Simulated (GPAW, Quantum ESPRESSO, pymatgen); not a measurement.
**How much do settings move the PBEsol cell of V3Ge?**

A determination of V3Ge (Zeitschrift fuer Naturforschung, Teil A. Physikalische Chemie, Kosmophysik (2,1947-32,1977) 24 1134 1969; from the Crystallography Open Database) has the symmetry Pm-3n by its coordinates and, in the standard setting, a = 4.7800 Å; the temperature isn't stated. The entry comes from a compilation or from a paper whose title names another subject. Of 3 other database entries left by a screen for date, conditions and known doubts (one for each paper, copies merged, outliers from papers on other subjects dropped), 3 agree within 0.3 % on the edges; their volumes differ by -0.8 to +0.3 %. The edges are given to two decimals, so volume errors under about 0.3 % aren't resolved. The runs start from another database entry of the same phase, one of these (a = 4.7750 Å). The calculations give a static lattice, without the thermal and zero-point expansion that the measured cell holds, so a cell somewhat smaller than measured can be the better one. Before PBEsol is judged against this, how far do numerical settings move its result?

Main program and level: Quantum ESPRESSO 7.5; plane-wave DFT, scalar-relativistic, without spin-orbit coupling; levels PBEsol, program as each step says.

**1. The starting structure**

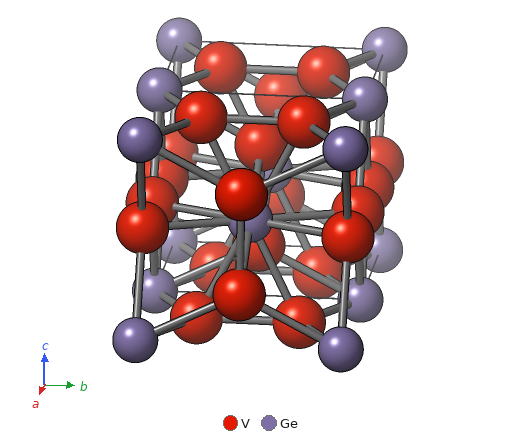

The starting structure, seen slightly off an axis (vanadium red, germanium purple). 2×1×1 cells are drawn. Some periodic images of atoms are drawn too.

**2. PBEsol, the base run (Quantum ESPRESSO, GBRV 1.5 ultrasoft)**

PBEsol is the base level; it sets the cell against which the other runs are read. The cutoff is 544 eV.

Contents of pw.in:

```
&control
  calculation = 'vc-relax'
  pseudo_dir = './'
  outdir = './tmp'
  disk_io = 'none'
  tstress = .true.
  tprnfor = .true.
  forc_conv_thr = 3.89e-04
  etot_conv_thr = 1.0e-4
  nstep = 60
/
&system
  ibrav = 0
  nat = 8
  ntyp = 2
  ecutwfc = 40
  ecutrho = 240
  occupations = 'smearing'
  smearing = 'fd'
  degauss = 0.00367
  nspin = 2
  starting_magnetization(1) = 0.40
/
&electrons
  conv_thr = 4.0e-08
  mixing_beta = 0.4
  electron_maxstep = 120
/
&ions
/
&cell
  press_conv_thr = 0.15
/
ATOMIC_SPECIES
  V 50.941 v_pbesol_v1.4.uspp.F.UPF
  Ge 72.630 ge_pbesol_v1.4.uspp.F.UPF
CELL_PARAMETERS angstrom
  4.77500000 0.00000000 0.00000000
  0.00000000 4.77500000 0.00000000
  0.00000000 0.00000000 4.77500000
ATOMIC_POSITIONS crystal
  V 0.25000000 0.00000000 0.50000000
  V 0.50000000 0.75000000 0.00000000
  V 0.75000000 0.00000000 0.50000000
  V 0.50000000 0.25000000 0.00000000
  V 0.00000000 0.50000000 0.75000000
  V 0.00000000 0.50000000 0.25000000
  Ge 0.00000000 0.00000000 0.00000000
  Ge 0.50000000 0.50000000 0.50000000
K_POINTS automatic
  7 7 7 0 0 0
```

Run with:

```
$ OMP_NUM_THREADS=1 mpirun -n 8 pw.x -nk 8 -in pw.in > pw.x.log
```

Log:

```text
Program PWSCF v.7.5 starts

     This program is part of the open-source Quantum ESPRESSO suite
     for quantum simulation of materials; please cite
         "P. Giannozzi et al., J. Phys.:Condens. Matter 21 395502 (2009);
         "P. Giannozzi et al., J. Phys.:Condens. Matter 29 465901 (2017);
         "P. Giannozzi et al., J. Chem. Phys. 152 154105 (2020);
          URL
     in publications or presentations arising from this work. More details at

     Parallel version (MPI & OpenMP), running on       8 processor cores
     Number of MPI processes:                 8
     Threads/MPI process:                     1

     MPI processes distributed on     1 nodes
     54768 MiB available memory on the printing compute node when the environment starts

     Current dimensions of program PWSCF are:
     Max number of different atomic species (ntypx) = 10
     Max number of k-points (npk) =  40000
     Max angular momentum in pseudopotentials (lmaxx) =  4
     Message from routine setup:
     using ibrav=0 with symmetry is DISCOURAGED, use correct ibrav instead

     K-points division:     npool     =       8
     Subspace diagonalization in iterative solution of the eigenvalue problem:
     a serial algorithm will be used

     G-vector sticks info
     --------------------
     sticks:   dense  smooth     PW     G-vecs:    dense   smooth      PW
     Sum        1565    1041    293                46297    25173    3911

     Using Slab Decomposition

     bravais-lattice index     =            0
     lattice parameter (alat)  =       9.0234  a.u.
     unit-cell volume          =     734.7113 (a.u.)^3
     number of atoms/cell      =            8
     number of atomic types    =            2
     number of electrons       =       106.00
     number of Kohn-Sham states=           64
     kinetic-energy cutoff     =      40.0000  Ry
     charge density cutoff     =     240.0000  Ry
     scf convergence threshold =      4.0E-08
     mixing beta               =       0.4000
     number of iterations used =            8  plain     mixing
     energy convergence thresh.=      1.0E-04
     force convergence thresh. =      3.9E-04
     press convergence thresh. =      1.5E-01
     Exchange-correlation= SLA  PW   PSX  PSC
                           (   1   4  10   8   0   0   0)
     nstep                     =           60

     celldm(1)=   9.023442  celldm(2)=   0.000000  celldm(3)=   0.000000
     celldm(4)=   0.000000  celldm(5)=   0.000000  celldm(6)=   0.000000

     crystal axes: (cart. coord. in units of alat)
               a(1) = (   1.000000   0.000000   0.000000 )
               a(2) = (   0.000000   1.000000   0.000000 )
               a(3) = (   0.000000   0.000000   1.000000 )

     reciprocal axes: (cart. coord. in units 2 pi/alat)
               b(1) = (  1.000000  0.000000  0.000000 )
               b(2) = (  0.000000  1.000000  0.000000 )
               b(3) = (  0.000000  0.000000  1.000000 )

     PseudoPot. # 1 for V  read from file:
     ./v_pbesol_v1.4.uspp.F.UPF
     Pseudo is Ultrasoft + core correction, Zval = 13.0
     Generated by new atomic code, or converted to UPF format
     Using radial grid of  853 points,  6 beta functions with:
                l(1) =   0
                l(2) =   0
                l(3) =   1
                l(4) =   1
                l(5) =   2
                l(6) =   2
     Q(r) pseudized with  8 coefficients,  rinner =    1.100   1.100   1.100
                                                       1.100   1.100

     PseudoPot. # 2 for Ge read from file:
     ./ge_pbesol_v1.4.uspp.F.UPF
     Pseudo is Ultrasoft + core correction, Zval = 14.0
     Generated by new atomic code, or converted to UPF format
     Using radial grid of  873 points,  6 beta functions with:
                l(1) =   0
                l(2) =   0
                l(3) =   1
                l(4) =   1
[...]
Q(r) pseudized with  8 coefficients,  rinner =    1.400   1.400   1.400
                                                       1.400   1.400

     atomic species   valence    mass     pseudopotential
     V                13.00    50.94100     V ( 1.00)
     Ge               14.00    72.63000     Ge( 1.00)

     Starting magnetic structure
     atomic species   magnetization
     V               0.400
     Ge              0.000

     48 Sym. Ops., with inversion, found (24 have fractional translation)

   Cartesian axes

     site n.     atom                  positions (alat units)
         1        V      tau(   1) = (   0.2500000   0.0000000   0.5000000  )
         2        V      tau(   2) = (   0.5000000   0.7500000   0.0000000  )
         3        V      tau(   3) = (   0.7500000   0.0000000   0.5000000  )
         4        V      tau(   4) = (   0.5000000   0.2500000   0.0000000  )
         5        V      tau(   5) = (   0.0000000   0.5000000   0.7500000  )
         6        V      tau(   6) = (   0.0000000   0.5000000   0.2500000  )
         7        Ge     tau(   7) = (   0.0000000   0.0000000   0.0000000  )
         8        Ge     tau(   8) = (   0.5000000   0.5000000   0.5000000  )

     number of k points=    20  Fermi-Dirac smearing, width (Ry)=  0.0037
[...]
site n.     atom                  positions (alat units)
         1        V      tau(   1) = (   0.2462667   0.0000000   0.4925334  )
         2        V      tau(   2) = (   0.4925334   0.7388001   0.0000000  )
         3        V      tau(   3) = (   0.7388001   0.0000000   0.4925334  )
         4        V      tau(   4) = (   0.4925334   0.2462667   0.0000000  )
         5        V      tau(   5) = (   0.0000000   0.4925334   0.7388001  )
         6        V      tau(   6) = (   0.0000000   0.4925334   0.2462667  )
         7        Ge     tau(   7) = (   0.0000000   0.0000000   0.0000000  )
         8        Ge     tau(   8) = (   0.4925334   0.4925334   0.4925334  )

     number of k points=    20  Fermi-Dirac smearing, width (Ry)=  0.0037
     [... k-point list left out ...]

     Dense  grid:    43867 G-vectors     FFT dimensions: (  48,  48,  48)

     Smooth grid:    23871 G-vectors     FFT dimensions: (  36,  36,  36)

     Estimated max dynamical RAM per process >      92.95 MB

     Estimated total dynamical RAM >     593.64 MB

     Check: negative core charge=   -0.000008
     Generating pointlists ...

     Initial potential from superposition of free atoms

     starting charge     105.9915, renormalised to     106.0000

[...]
Starting wfcs are   78 randomized atomic wfcs

[...]
per-process dynamical memory:    79.2 Mb

     Self-consistent Calculation

[...]
c_bands:  1 eigenvalues not converged
     c_bands:  1 eigenvalues not converged
     c_bands:  1 eigenvalues not converged
     c_bands:  3 eigenvalues not converged
     c_bands:  2 eigenvalues not converged
[...]
total energy              =   -1296.50581046 Ry
[...]
iteration #  7     ecut=    40.00 Ry     beta= 0.40
     Davidson diagonalization with overlap
     ethr =  6.54E-08,  avg # of iterations =  3.4

[...]
total cpu time spent up to now is      100.0 secs

     total energy              =   -1296.50582601 Ry
     estimated scf accuracy    <       0.00000058 Ry

     total magnetization       =    -0.00 Bohr mag/cell
     absolute magnetization    =     0.00 Bohr mag/cell

     iteration #  8     ecut=    40.00 Ry     beta= 0.40
     Davidson diagonalization with overlap
     ethr =  5.44E-10,  avg # of iterations =  5.0

[...]
total cpu time spent up to now is      102.2 secs

     total energy              =   -1296.50582575 Ry
     estimated scf accuracy    <       0.00000213 Ry

     total magnetization       =    -0.00 Bohr mag/cell
     absolute magnetization    =     0.00 Bohr mag/cell

     iteration #  9     ecut=    40.00 Ry     beta= 0.40
     Davidson diagonalization with overlap
     ethr =  5.44E-10,  avg # of iterations =  4.0

     negative rho (up, down):  4.539E-03 4.539E-03

     total cpu time spent up to now is      104.3 secs

     total energy              =   -1296.50582602 Ry
     estimated scf accuracy    <       0.00000005 Ry

     total magnetization       =    -0.00 Bohr mag/cell
     absolute magnetization    =     0.00 Bohr mag/cell

     iteration # 10     ecut=    40.00 Ry     beta= 0.40
     Davidson diagonalization with overlap
     ethr =  4.27E-11,  avg # of iterations =  4.0

     negative rho (up, down):  4.539E-03 4.539E-03

     total cpu time spent up to now is      106.1 secs

     total energy              =   -1296.50582603 Ry
     estimated scf accuracy    <          2.4E-09 Ry

     total magnetization       =    -0.00 Bohr mag/cell
     absolute magnetization    =     0.00 Bohr mag/cell

     iteration # 11     ecut=    40.00 Ry     beta= 0.40
     Davidson diagonalization with overlap
     ethr =  2.23E-12,  avg # of iterations =  3.6

     negative rho (up, down):  4.539E-03 4.539E-03

     Magnetic moment per site  (integrated on atomic sphere of radius R)
[...]
atom   4 (R=0.203)  charge= 10.7918  magn= -0.0000
     atom   5 (R=0.203)  charge= 10.7918  magn= -0.0000
     atom   6 (R=0.203)  charge= 10.7918  magn= -0.0000
     atom   7 (R=0.227)  charge= 12.4606  magn=  0.0000
     atom   8 (R=0.227)  charge= 12.4606  magn=  0.0000

     total cpu time spent up to now is      107.9 secs

     End of self-consistent calculation
     [... eigenvalues left out ...]
     the Fermi energy is    17.0474 ev

!    total energy              =   -1296.50582603 Ry
     estimated scf accuracy    <          2.6E-10 Ry
     smearing contrib. (-TS)   =      -0.00818350 Ry
     internal energy E=F+TS    =   -1296.49764253 Ry

     The total energy is F=E-TS. E is the sum of the following terms:
     one-electron contribution =    -452.00049869 Ry
     hartree contribution      =     299.38211608 Ry
     xc contribution           =    -232.70793538 Ry
     ewald contribution        =    -911.17132454 Ry

     total magnetization       =    -0.00 Bohr mag/cell
     absolute magnetization    =     0.00 Bohr mag/cell

     convergence has been achieved in  11 iterations

     negative rho (up, down):  4.539E-03 4.539E-03

     Forces acting on atoms (cartesian axes, Ry/au):

[...]
atom    4 type  1   force =     0.00000000   -0.00000000    0.00000000
     atom    5 type  1   force =     0.00000000    0.00000000    0.00000000
     atom    6 type  1   force =     0.00000000    0.00000000   -0.00000000
     atom    7 type  2   force =     0.00000000    0.00000000    0.00000000
     atom    8 type  2   force =     0.00000000    0.00000000    0.00000000

     Total force =     0.000000     Total SCF correction =     0.000000

     Computing stress (Cartesian axis) and pressure

     negative rho (up, down):  4.539E-03 4.539E-03
          total   stress  (Ry/bohr**3)                   (kbar)     P=        0.23
   0.00000157   0.00000000   0.00000000            0.23        0.00        0.00
   0.00000000   0.00000157   0.00000000            0.00        0.23        0.00
   0.00000000   0.00000000   0.00000157            0.00        0.00        0.23

     Message from routine punch:
     Nothing written, as per user request (disk_io='none')

     [... timings left out ...]
=------------------------------------------------------------------------------=
   JOB DONE.
=------------------------------------------------------------------------------=
```

Wall time 1.8 min (8 MPI ranks of Arm Neoverse V2, shared host); peak memory 0.99 GiB.

Relaxation path:

| step | energy less that of the first step (eV) | largest force (eV/Å) | volume (Å³) |
| --- | --- | --- | --- |
| 1 | 0.0000 | 0.0000 | 108.87 |
| 2 | -0.1278 | 0.0000 | 104.36 |
| 3 | -0.1283 | 0.0000 | 104.04 |
| 4 | -0.1283 | 0.0000 | 104.07 |
| 5 | -0.1277 | 0.0000 | 104.07 |

| conventional cell, symmetrised | before | after | change |
| --- | --- | --- | --- |
| a (Å) | 4.775 | 4.704 | -1.5 % |
| b (Å) | 4.775 | 4.704 | -1.5 % |
| c (Å) | 4.775 | 4.704 | -1.5 % |
| volume (Å³/atom) | 13.61 | 13.01 | -4.4 % |

The relaxed structure:

```
CELL_PARAMETERS angstrom
4.70369 0.00000 0.00000
0.00000 4.70369 0.00000
0.00000 0.00000 4.70369
ATOMIC_POSITIONS crystal
V 0.25000 0.00000 0.50000
V 0.50000 0.75000 0.00000
V 0.75000 0.00000 0.50000
V 0.50000 0.25000 0.00000
V 0.00000 0.50000 0.75000
V 0.00000 0.50000 0.25000
Ge 0.00000 0.00000 0.00000
Ge 0.50000 0.50000 0.50000
```

Quantum ESPRESSO ends a cell relaxation with one calculation on a basis chosen anew, whose energy isn't comparable with those of the walk. The program keeps the symmetry of the start, so no distortion to lower symmetry was tested.

Conventional cell: a = 4.7037 Å (-1.60 %); volume 13.009 Å³ an atom; the starting moments died out.

PBEsol: volume error -4.7 %.

**3. PBEsol, k-mesh 4×4×4**

This run takes the base input with another k-mesh, to see whether the cell has converged in Brillouin-zone sampling.

Changes to pw.in since step 2:

```diff
@@ -50,2 +50,2 @@
 K_POINTS automatic
-  7 7 7 0 0 0
+  4 4 4 0 0 0
```

Log:

```text
[banner, memory and clock lines left out]
Program PWSCF v.7.5 starts

          URL

     Message from routine setup:
     using ibrav=0 with symmetry is DISCOURAGED, use correct ibrav instead

     G-vector sticks info

     bravais-lattice index     =            0
     lattice parameter (alat)  =       9.0234  a.u.
     unit-cell volume          =     734.7113 (a.u.)^3
     number of atoms/cell      =            8
[...]
Computing stress (Cartesian axis) and pressure

     negative rho (up, down):  4.536E-03 4.536E-03
          total   stress  (Ry/bohr**3)                   (kbar)     P=        0.24
[...]
0.00000000   0.00000166   0.00000000            0.00        0.24        0.00
   0.00000000   0.00000000   0.00000166            0.00        0.00        0.24

     Message from routine punch:
     Nothing written, as per user request (disk_io='none')

     [... timings left out ...]
[key lines of the parts left out:]
!    total energy              =   -1296.50709240 Ry
total magnetization       =    -0.00 Bohr mag/cell
the Fermi energy is    17.0933 ev
convergence has been achieved in  12 iterations
```

Run time: 70 s. Hardware: 8 MPI ranks; peak memory 0.93 GiB.

Conventional cell: a = 4.7020 Å (-1.63 %); volume 12.995 Å³ an atom; the starting moments died out.

PBEsol, k-mesh 4×4×4: volume error -4.8 %, against -4.7 % for PBEsol; the edges move by 0.04 % at most.

**4. PBEsol, cutoff 735 eV**

This run takes the base input with another plane-wave cutoff, for wavefunctions and density alike. Stress converges more slowly with the basis than energy does, so cells feel a low cutoff first.

Changes to pw.in since step 3:

```diff
@@ -15,4 +15,4 @@
   ntyp = 2
-  ecutwfc = 40
-  ecutrho = 240
+  ecutwfc = 54
+  ecutrho = 324
   occupations = 'smearing'
@@ -50,2 +50,2 @@
 K_POINTS automatic
-  4 4 4 0 0 0
+  7 7 7 0 0 0
```

Log:

```text
[banner, memory and clock lines left out]
Program PWSCF v.7.5 starts

          URL

     Message from routine setup:
     using ibrav=0 with symmetry is DISCOURAGED, use correct ibrav instead

     G-vector sticks info

     bravais-lattice index     =            0
     lattice parameter (alat)  =       9.0234  a.u.
     unit-cell volume          =     734.7113 (a.u.)^3
     number of atoms/cell      =            8
[...]
Computing stress (Cartesian axis) and pressure

     negative rho (up, down):  3.354E-03 3.354E-03
          total   stress  (Ry/bohr**3)                   (kbar)     P=       -0.01
[...]
0.00000000  -0.00000006   0.00000000            0.00       -0.01        0.00
   0.00000000   0.00000000  -0.00000006            0.00        0.00       -0.01

     Message from routine punch:
     Nothing written, as per user request (disk_io='none')

     [... timings left out ...]
[key lines of the parts left out:]
!    total energy              =   -1296.50741350 Ry
total magnetization       =     0.00 Bohr mag/cell
the Fermi energy is    17.0462 ev
convergence has been achieved in  11 iterations
```

Elapsed: 3 min, on 8 MPI ranks; peak memory 1.3 GiB.

Conventional cell: a = 4.7038 Å (-1.59 %); volume 13.009 Å³ an atom; the starting moments died out.

PBEsol, cutoff 735 eV: volume error -4.7 %, against -4.7 % for PBEsol; the edges move by 0.00 % at most.

**5. PBEsol, k-mesh 5×5×5**

This run takes the base input with another k-mesh, to see whether the cell has converged in Brillouin-zone sampling.

Changes to pw.in since step 4:

```diff
@@ -15,4 +15,4 @@
   ntyp = 2
-  ecutwfc = 54
-  ecutrho = 324
+  ecutwfc = 40
+  ecutrho = 240
   occupations = 'smearing'
@@ -50,2 +50,2 @@
 K_POINTS automatic
-  7 7 7 0 0 0
+  5 5 5 0 0 0
```

Log:

```text
[banner, memory and clock lines left out]
Program PWSCF v.7.5 starts

          URL

     Message from routine setup:
     using ibrav=0 with symmetry is DISCOURAGED, use correct ibrav instead

     G-vector sticks info

     bravais-lattice index     =            0
     lattice parameter (alat)  =       9.0234  a.u.
     unit-cell volume          =     734.7113 (a.u.)^3
     number of atoms/cell      =            8
[...]
Computing stress (Cartesian axis) and pressure

     negative rho (up, down):  4.539E-03 4.539E-03
          total   stress  (Ry/bohr**3)                   (kbar)     P=        0.23
[...]
0.00000000   0.00000159   0.00000000            0.00        0.23        0.00
   0.00000000   0.00000000   0.00000159            0.00        0.00        0.23

     Message from routine punch:
     Nothing written, as per user request (disk_io='none')

     [... timings left out ...]
[key lines of the parts left out:]
!    total energy              =   -1296.50540175 Ry
total magnetization       =    -0.00 Bohr mag/cell
the Fermi energy is    17.0342 ev
convergence has been achieved in  13 iterations
```

Elapsed: 76 s, on 8 MPI ranks; peak memory 0.93 GiB.

Conventional cell: a = 4.7040 Å (-1.59 %); volume 13.011 Å³ an atom; the starting moments died out.

PBEsol, k-mesh 5×5×5: volume error -4.7 %, against -4.7 % for PBEsol; the edges move by 0.01 % at most.

[end of part 1 of 2]

[Logs are printed without paths, hosts, clocks, repeated set-up lines and the standing remarks that a program may print on its own settings, such as how far it seeks lower states.]

[Hosts, paths, dates, database ids (printed as entryN), source tags and the programs' standing remarks are cut or masked in the printed files.]

[Quantum ESPRESSO's closing line is left out.]
